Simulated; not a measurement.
Single-point calculation of Ta$_{2}$C

- system: Ta$_{2}$C (P-3m1, 3 atoms in the cell)
- method: DFT PBEsol, scalar-relativistic, plane waves, PAW, no spin polarisation

The structure derives from an entry of the Crystallography Open Database. It belongs to a series of runs on one base structure; here: the database's cell and atoms. Figures and captions count atoms from 1; the log counts them from 0 in places.

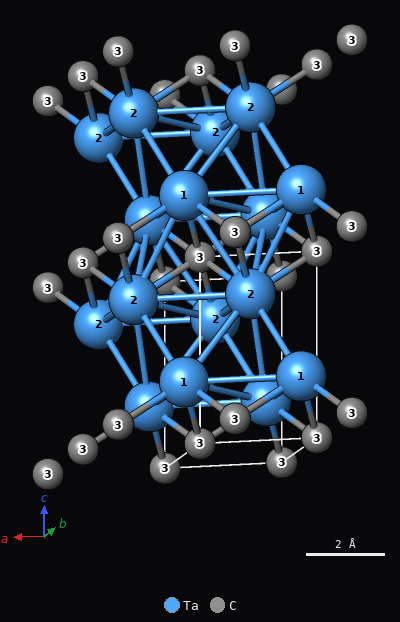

Figure 1. The structure (ball-and-stick view of the cell of the calculation, repeated 2 × 2 × 2, seen at an oblique angle; atoms are numbered from 1 in the order of the input). Near neighbours in the crystal (not all of them lie inside the picture): Ta has 3 C at 2.18 Å and 12 Ta at 3.04 to 3.11 Å; C has 6 Ta at 2.18 Å.

Summary

```csv
quantity,value
outcome,converged
space group (tolerance 0.01 Å),P-3m1 (164)
electrons treated,30
free energy,−19861.6711 eV
Fermi energy,18.342 eV
gap on the k-point mesh,none (metallic)
pressure,−3.13 GPa
largest force (length of the vector),0.021 eV/Å
hardware,"1 thread of Intel Xeon (Sapphire Rapids), 192 GiB of memory available, shared host"
wall time,9.7 s
peak memory,0.47 GiB
```

Remarks

Spin–orbit coupling is left out, which matters for Ta.

Input file
```yaml
crystal:
  lattice:
    - [3.1059007354, 0.0, 0.0]
    - [-1.5529503677, 2.6897889385, 0.0]
    - [0.0, 0.0, 4.9464]
  atoms:
    - { symbol: Ta, position: [0.3333333333, 0.6666666667, 0.25201] }
    - { symbol: Ta, position: [0.6666666667, 0.3333333333, 0.74799] }
    - { symbol: C, position: [0.0, 0.0, 0.0] }
basis:
  ecutwfc: 420
kpoints:
  mp_grid: { grid: [18, 18, 8] }
hamiltonian:
  xc: pbesol
scf:
  occupations: { method: gaussian, width: 0.1 }
output:
  forces: true
  stress: true
  eigenvalues: true
  populations: true
```

Run as:
```bash
dft run input.yaml --threads 1 --pin off --max-ram 2560MiB --backend cpu --events-out ev --progress --plain --runs-dir out
```

What the program printed
```
Engine: dft, x86_64-unknown-linux-gnu
Pseudopotentials: kind: paw
Pseudopotential: Ta, paw, valence charge 13, recommended cutoff 420 eV (normal), Ta.paw
Pseudopotential: C, paw, valence charge 4, recommended cutoff 420 eV (normal), C.paw
Functional definition: PBEsol
  exchange = pbesol_x
  correlation = pbesol_c
Crystal: 3 atoms, lattice volume = 41.323 Å³
Basis set: ecut = 420 eV, 809 PW (Γ), exchange–correlation on 48×48×72 points (8 copies of the dense FFT grid, shifted against one another)
Bands: 19, of which v1, the nominal top of the filled ones, is band 15 counted from 1 (14 counted from 0)
Symmetry: 12 space group operations
Space group: P-3m1 (ITA 164), of the structure as read, at distance tolerance 3.5e-5 Å
k-points: 266 of 2592
Non-local potential: Ta, projectors of the file, l = 0: 3, l = 1: 2, l = 2: 2, l = 3: 1
Non-local potential: C, projectors of the file, l = 0: 2, l = 1: 2, l = 2: 1
PAW form: soft (Blöchl's): semilocal exchange-correlation on the pseudo side does not see the compensation charge
PAW frozen core: Ta, regenerated for the run's functional, and the local potential with it (the file was generated under x = pbe(κ = 0.804, μ = 0.2195149727645171), c = pbe(β = 0.06672455060314922))
PAW frozen core: C, regenerated for the run's functional, and the local potential with it (the file was generated under x = pbe(κ = 0.804, μ = 0.2195149727645171), c = pbe(β = 0.06672455060314922))
PAW one-centre angular grid: Ta, 590 points (default); XC on 64 Gauss nodes
PAW one-centre angular grid: C, 110 points (default); XC on 64 Gauss nodes
Initial density: superposition of atomic densities (neutral atoms: chi_scale 0, normalization atom), corrected by the library's trained network
Initial wavefunctions: pseudopotential atomic-orbital guess
Functional: x = pbesol(κ = 0.804, μ = 0.12345679012345678), c = pbesol(β = 0.046)
SCF iter   1: F=—  HF=-19861.673776 eV  |F-HF|=—  |Δ(HF+E_count)|=         —  Δρ=5.49e-3  dr2=9.17e-3  ethr=1.77e-3  ⟨swp⟩=5.1  Hψ=23165  notcnv=0
preconditioner: auto → Kerker (q_TF=auto, 2.586 Å⁻¹)  [metal: Δε(μ)=0.025 eV  Ē_g=7.150 eV  σ=0.100 eV  W_gap=0.14  n_scr=10 (ndim 8)  ℏωp=21.6 eV  f_vac=0.000  D(μ)=0.75/eV (n_scr^D=2)]
SCF iter   2: F=—  HF=-19861.671980 eV  |F-HF|=—  |Δ(HF+E_count)|=   1.80e-3  Δρ=3.33e-3  dr2=3.58e-3  ethr=3.06e-5  ⟨swp⟩=1.1  Hψ=7226  notcnv=0
SCF iter   3: F=—  HF=-19861.671095 eV  |F-HF|=—  |Δ(HF+E_count)|=   8.86e-4  Δρ=3.82e-4  dr2=5.71e-5  ethr=1.19e-5  ⟨swp⟩=2.1  Hψ=5962  notcnv=0
SCF iter   4: F=—  HF=-19861.671077 eV  |F-HF|=—  |Δ(HF+E_count)|=   1.74e-5  Δρ=9.42e-5  dr2=4.44e-6  ethr=1.90e-7  ⟨swp⟩=2.3  Hψ=7556  notcnv=0
SCF iter   5: F=—  HF=-19861.671076 eV  |F-HF|=—  |Δ(HF+E_count)|=   1.02e-6  Δρ=2.89e-5  dr2=3.10e-7  ethr=1.48e-8  ⟨swp⟩=2.0  Hψ=6905  notcnv=0
SCF iter   6: F=-19861.671076 eV  HF=-19861.671076 eV  |F-HF|=1.36e-8  |Δ(HF+E_count)|=   6.55e-8  Δρ=8.39e-6  dr2=2.70e-8  ethr=3.33e-10  ⟨swp⟩=5.6  Hψ=19814  notcnv=0
SCF 1 converged in 6 iterations: F = -19861.671076 eV  dr2 = 2.70e-8
  greatest PAW one-centre occupation: 1.000 electrons in one spin orbital (limit 2), on the Ta atom at site 1 (counted from 0), in its partial waves of l = 0
```

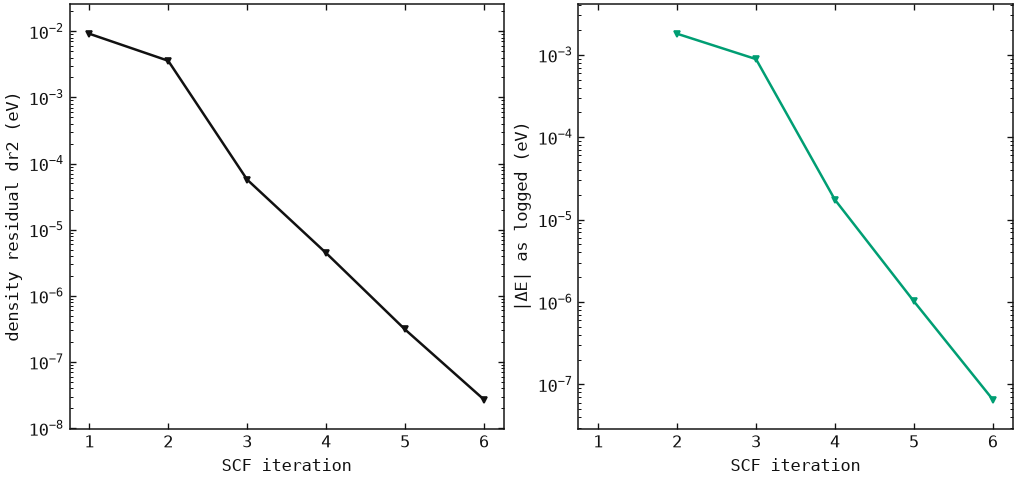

Figure 2. Convergence of the self-consistent field: density residual dr2 and size of the energy change against the SCF iteration. The residual falls at every step.

```
SCF converged after 6 iterations
Free energy (F): -19861.671076 eV
Harris-Foulkes:  -19861.671076 eV  (|F-HF|=1.36e-8)
Internal energy: -19861.667347 eV  (E = F + TS)
E sigma→0 (E₀):  -19861.669212 eV
Entropy (-TS):   -0.003729 eV (-1.243 meV/atom)
Fermi energy:    18.342125 eV
--- Per-component energies (eV) ---
  E_band       = -195.085220
  E_kinetic    = 821.224350
  E_local      = -1193.832517  (includes V_loc(G=0)·N_el)
  E_nonlocal   = 60.227568
  E_hartree    = 411.539181
  E_xc         = -482.963761
  E_vxc        = -468.586398  (∫ρ·V_xc dr)
  E_paw        = -16640.229728  (= ΣΔE_a)
  E_vpaw       = -237.193031  (= ΣTr[D̂ρ^β])
  E_aug_tail   = 0.000264  (compensation charges beyond the density's cutoff)
  E_ewald      = -2838.081098
  E_core_change = 0.448393  (= ΣΔE_core)
  E_smearing   = -0.003729  (= −TS)
  E_closure    = -0.000000  (closes the sum)
  Σ components = -19861.671076   (vs F -19861.671076, Δ=0.00e0)
--- Forces (eV/Å), atoms counted from 1 ---
  atom   1  Ta    -0.00000000     0.00000000     0.02065366
  atom   2  Ta     0.00000000    -0.00000000    -0.02065366
  atom   3  C     -0.00000000     0.00000000     0.00000000
  max |Σ_I F_I| component: 2.63e-31 eV/Å
--- Stress (GPa, compression-positive) ---
       -2.910727      -0.000000       0.000000
       -0.000000      -2.910727      -0.000000
        0.000000       0.000000      -3.554591
  P = ⅓ Tr σ = -3.1253 GPa (-31.253 kbar)
--- Band table (eV; the first three rows and the last of 266) ---
  k-point 0: bands = ["-49.4283", "-49.3606", "-16.4190", "-15.7348", "-15.7348", "-15.6238", "-15.6238", "-15.5413", "5.3851", "11.5002", "14.7427", "14.7427", "15.3218", "18.3163", "18.8410", "18.8410", "19.4668", "19.4668", "20.7190"]
  k-point 1: bands = ["-49.4257", "-49.3632", "-16.3879", "-15.7306", "-15.7306", "-15.6281", "-15.6281", "-15.5767", "5.4498", "11.3859", "14.7036", "14.7036", "15.4216", "18.1386", "18.6911", "18.6911", "19.6271", "19.6271", "20.9627"]
  k-point 2: bands = ["-49.4184", "-49.3705", "-16.2988", "-15.7188", "-15.7188", "-15.6763", "-15.6400", "-15.6400", "5.6147", "11.1059", "14.6156", "14.6156", "15.7042", "17.7234", "18.3882", "18.3882", "20.1265", "20.1265", "21.4340"]
  k-point 265: bands = ["-49.3534", "-49.3534", "-16.2448", "-16.2448", "-16.1299", "-16.0879", "-15.6975", "-15.6975", "7.3540", "12.6074", "12.6074", "14.2108", "16.8189", "17.2109", "17.2109", "19.5907", "20.7150", "20.7150", "23.4544"]
--- Löwdin populations: 3 sites ---
  site symbol       q [e]
     0     Ta     12.5322
     1     Ta     12.5322
     2      C      4.7424
  spilling = 0.006442 (of n_electrons = 30.000000)
```

File populations.tsv
```
# site	symbol	l	j	q
# orbitals = lowdin
# n_electrons = 30.000000
# spilling = 0.006442
0	Ta	0_5S	-	1.950828
0	Ta	0_6S	-	0.711431
0	Ta	1_5P	-	5.984201
0	Ta	2_5D	-	3.885737
1	Ta	0_5S	-	1.950828
1	Ta	0_6S	-	0.711431
1	Ta	1_5P	-	5.984201
1	Ta	2_5D	-	3.885737
2	C	0_2S	-	1.288937
2	C	1_2P	-	3.453414
```

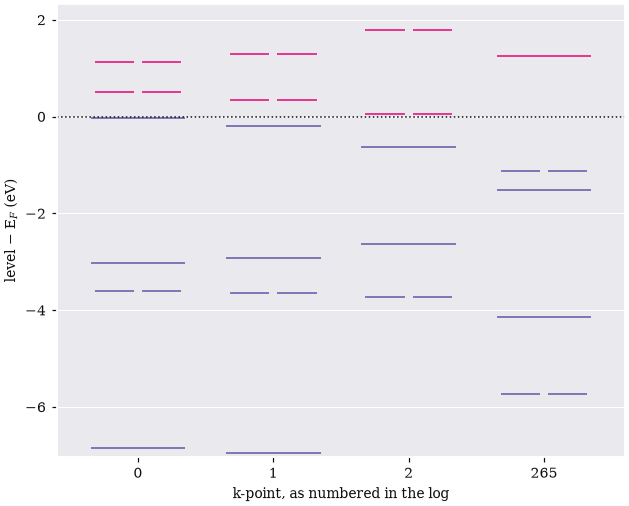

Figure 3. Kohn–Sham levels near the Fermi level (dotted) at the few k-points that the log prints; levels within 0.02 eV of each other stand side by side. The system is metallic on the full mesh.
